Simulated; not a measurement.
LiNbO₂: single-point calculation

The run: single-point calculation of LiNbO₂ (4 atoms in the cell). Method and program: DFT PBE, scalar-relativistic, plane waves, PAW, no spin polarisation.

The structure was made by a generator, so it may or may not be a known phase. Figures and captions count atoms from 1; the log counts them from 0 in places.

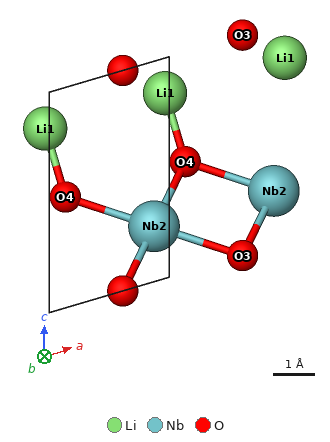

The structure (ball-and-stick view of the cell of the calculation, set on other vectors, repeated 2 × 1 × 1, along the b axis; atoms are numbered from 1 in the order of the input). An atom can appear more than once, as a periodic image.

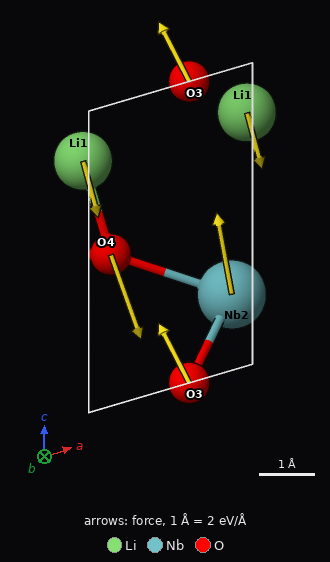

Forces on the atoms as yellow arrows (ball-and-stick view of the cell of the calculation, set on other vectors, along the b axis; atoms are numbered from 1 in the order of the input). The largest act on O4 (3.36 eV/Å); Nb2 (3.13 eV/Å); O3 (2.57 eV/Å); Li1 (2.19 eV/Å). The geometry is not a stationary point of this energy.

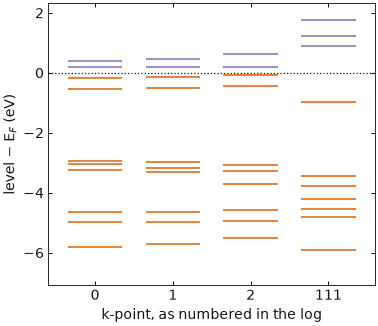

Kohn–Sham levels near the Fermi level (dotted) at the few k-points that the log prints; levels within 0.02 eV of each other stand side by side. The system is metallic on the full mesh.

The input and output of the run follow.

## The input
```yaml
crystal:
  lattice:
    - [3.46176325, 0.0, 0.0]
    - [1.49613663, 3.12175972, 0.0]
    - [0.74806832, 1.56087986, 5.28417343]
  atoms:
    - { symbol: Li, position: [0.75008994, 0.80666783, 0.15940454] }
    - { symbol: Nb, position: [0.5, 0.12574588, 0.74850823] }
    - { symbol: O, position: [0.24991006, 0.6136299, 0.0] }
    - { symbol: O, position: [0.75008994, 0.63786186, 0.49701647] }
basis:
  ecutwfc: 420
kpoints:
  mp_grid: { grid: [6, 6, 6] }
hamiltonian:
  xc: pbe
scf:
  occupations: { method: gaussian, width: 0.1 }
  lower_state_search: "off"
output:
  forces: true
  stress: true
  eigenvalues: true
```

Launch command:
```bash
dft run input.yaml --threads 1 --pin off --max-ram 2560MiB --backend cpu --events-out ev --progress --plain --runs-dir out
```

## Output
```
Engine: dft, x86_64-unknown-linux-gnu
Pseudopotentials: kind: paw
Pseudopotential: Li, paw, valence charge 3, recommended cutoff 420 eV (normal), Li.paw
Pseudopotential: Nb, paw, valence charge 13, recommended cutoff 420 eV (normal), Nb.paw
Pseudopotential: O, paw, valence charge 6, recommended cutoff 420 eV (normal), O.paw
Functional definition: PBE
  parameter kappa = 0.804
  parameter beta = 0.06672455060314922
  exchange = pbe_x(kappa = kappa, mu = beta*pi^2/3)
  correlation = pbe_c(beta = beta)
Crystal: 4 atoms, lattice volume = 57.105 Å³
Basis set: ecut = 420 eV, 1119 PW (Γ), exchange–correlation on 48×48×80 points (8 copies of the dense FFT grid, shifted against one another)
Bands: 18, of which v1, the nominal top of the filled ones, is band 14 counted from 1 (13 counted from 0)
Symmetry: 1 space group operations
Space group: P1 (ITA 1), of the structure as read, at distance tolerance 3.9e-5 Å
k-points: 112 of 216 (time reversal used)
Non-local potential: Li, projectors of the file, l = 0: 3, l = 1: 2, l = 2: 1
Non-local potential: Nb, projectors of the file, l = 0: 3, l = 1: 2, l = 2: 2, l = 3: 1
Non-local potential: O, projectors of the file, l = 0: 2, l = 1: 2, l = 2: 1
PAW form: soft (Blöchl's): semilocal exchange-correlation on the pseudo side does not see the compensation charge
PAW one-centre angular grid: Li, 110 points (default); XC on 64 Gauss nodes
PAW one-centre angular grid: Nb, 590 points (default); XC on 64 Gauss nodes
PAW one-centre angular grid: O, 110 points (default); XC on 64 Gauss nodes
Initial density: superposition of atomic densities (neutral atoms: chi_scale 0, normalization atom), corrected by the library's trained network
Initial wavefunctions: pseudopotential atomic-orbital guess
Functional: x = pbe(κ = 0.804, μ = 0.2195149727645171), c = pbe(β = 0.06672455060314922)
SCF iter   1: F=—  HF=-5891.933927 eV  |F-HF|=—  |Δ(HF+E_count)|=         —  Δρ=8.70e-3  dr2=2.97e-2  ethr=1.77e-3  ⟨swp⟩=5.8  Hψ=9588  notcnv=0
preconditioner: auto → LDOS  [metal: Δε(μ)=0.005 eV  Ē_g=8.310 eV  σ=0.100 eV  W_gap=0.03  n_scr=18 (ndim 8)  ℏωp=20.8 eV  f_vac=0.078  D(μ)=2.95/eV (n_scr^D=26)  β→1.0]
SCF iter   2: F=—  HF=-5891.931863 eV  |F-HF|=—  |Δ(HF+E_count)|=   2.06e-3  Δρ=4.98e-3  dr2=9.81e-3  ethr=1.06e-4  ⟨swp⟩=2.0  Hψ=4704  notcnv=0
SCF iter   3: F=—  HF=-5891.929565 eV  |F-HF|=—  |Δ(HF+E_count)|=   2.30e-3  Δρ=1.07e-3  dr2=5.06e-4  ethr=3.50e-5  ⟨swp⟩=2.2  Hψ=3397  notcnv=0
SCF iter   4: F=—  HF=-5891.929531 eV  |F-HF|=—  |Δ(HF+E_count)|=   3.40e-5  Δρ=2.85e-4  dr2=4.81e-5  ethr=1.81e-6  ⟨swp⟩=2.9  Hψ=3602  notcnv=0
SCF iter   5: F=—  HF=-5891.929487 eV  |F-HF|=—  |Δ(HF+E_count)|=   4.37e-5  Δρ=1.26e-4  dr2=1.04e-5  ethr=1.72e-7  ⟨swp⟩=2.9  Hψ=3408  notcnv=0
SCF iter   6: F=—  HF=-5891.929490 eV  |F-HF|=—  |Δ(HF+E_count)|=   2.62e-6  Δρ=6.03e-5  dr2=2.10e-6  ethr=3.71e-8  ⟨swp⟩=2.8  Hψ=3357  notcnv=0
SCF iter   7: F=—  HF=-5891.929490 eV  |F-HF|=—  |Δ(HF+E_count)|=   1.15e-7  Δρ=2.28e-5  dr2=2.97e-7  ethr=7.50e-9  ⟨swp⟩=2.6  Hψ=3277  notcnv=0
SCF iter   8: F=-5891.929490 eV  HF=-5891.929490 eV  |F-HF|=1.02e-8  |Δ(HF+E_count)|=   5.49e-8  Δρ=6.28e-6  dr2=1.52e-8  ethr=3.57e-10  ⟨swp⟩=4.2  Hψ=7170  notcnv=0
SCF 1 converged in 8 iterations: F = -5891.929490 eV  dr2 = 1.52e-8
  greatest PAW one-centre occupation: 1.000 electrons in one spin orbital (limit 2), on the Li atom at site 0 (counted from 0), in its partial waves of l = 0
SCF converged after 8 iterations
Free energy (F): -5891.929490 eV
Harris-Foulkes:  -5891.929490 eV  (|F-HF|=1.02e-8)
Internal energy: -5891.914065 eV  (E = F + TS)
E sigma→0 (E₀):  -5891.921777 eV
Entropy (-TS):   -0.015425 eV (-3.856 meV/atom)
Fermi energy:    7.816200 eV
--- Per-component energies (eV) ---
  E_band       = -306.631858
  E_kinetic    = 751.100405
  E_local      = -1995.500053  (includes V_loc(G=0)·N_el)
  E_nonlocal   = 182.610329
  E_hartree    = 675.931303
  E_xc         = -328.669601
  E_vxc        = -408.018886  (∫ρ·V_xc dr)
  E_paw        = -3408.557456  (= ΣΔE_a)
  E_vpaw       = -188.692352  (= ΣTr[D̂ρ^β])
  E_aug_tail   = 0.004760  (compensation charges beyond the density's cutoff)
  E_ewald      = -1768.833750
  E_smearing   = -0.015425  (= −TS)
  E_closure    = 0.000000  (closes the sum)
  Σ components = -5891.929490   (vs F -5891.929490, Δ=0.00e0)
--- Forces (eV/Å), atoms counted from 1 ---
  atom   1  Li     0.11573863    -0.05088981     2.19130423
  atom   2  Nb    -0.48914179     0.32210235    -3.07549715
  atom   3  O      0.57775786    -0.46364362    -2.46080242
  atom   4  O     -0.20436084     0.19242893     3.34496847
  max |Σ_I F_I| component: 2.69e-5 eV/Å
--- Stress (GPa, compression-positive) ---
      -28.301337      -2.396500       2.364249
       -2.396514     -34.213739      -1.843500
        2.364234      -1.843514      -2.344897
  P = ⅓ Tr σ = -21.6200 GPa (-216.200 kbar)
--- Band table (eV; the first three rows and the last of 112) ---
  k-point 0: bands = ["-48.7150", "-37.5970", "-24.7276", "-24.6611", "-24.5582", "-10.9081", "-10.1566", "2.0061", "2.8343", "3.1597", "4.5893", "4.7741", "4.8684", "7.2689", "7.6500", "8.0075", "8.1954", "10.1798"]
  k-point 1: bands = ["-48.7150", "-37.5970", "-24.7275", "-24.6609", "-24.5582", "-10.8964", "-10.1716", "2.0956", "2.8475", "3.1856", "4.5027", "4.6300", "4.8366", "7.3115", "7.6683", "8.0158", "8.2790", "10.3241"]
  k-point 2: bands = ["-48.7150", "-37.5972", "-24.7274", "-24.6606", "-24.5581", "-10.8715", "-10.2032", "2.3172", "2.8721", "3.2438", "4.1132", "4.5552", "4.7488", "7.3743", "7.7437", "8.0231", "8.4317", "10.6614"]
  k-point 111: bands = ["-48.6955", "-37.5936", "-24.8774", "-24.7028", "-24.6051", "-10.6694", "-10.0991", "1.9124", "3.0080", "3.2787", "3.6004", "4.0387", "4.3624", "6.8538", "8.7118", "9.0447", "9.5740", "10.7165"]
```

## Summary

| quantity | value |
| --- | --- |
| outcome | converged |
| space group (tolerance 0.01 Å) | P1 (1) |
| electrons treated | 28 |
| free energy | −5891.9295 eV |
| Fermi energy | 7.816 eV |
| gap on the k-point mesh | none (metallic) |
| pressure | −21.62 GPa |
| largest force (length of the vector) | 3.357 eV/Å |
| hardware | 1 thread of AMD EPYC (Zen 3), 189 GiB of memory available, shared host |
| wall time | 19 s |
| peak memory | 0.43 GiB |
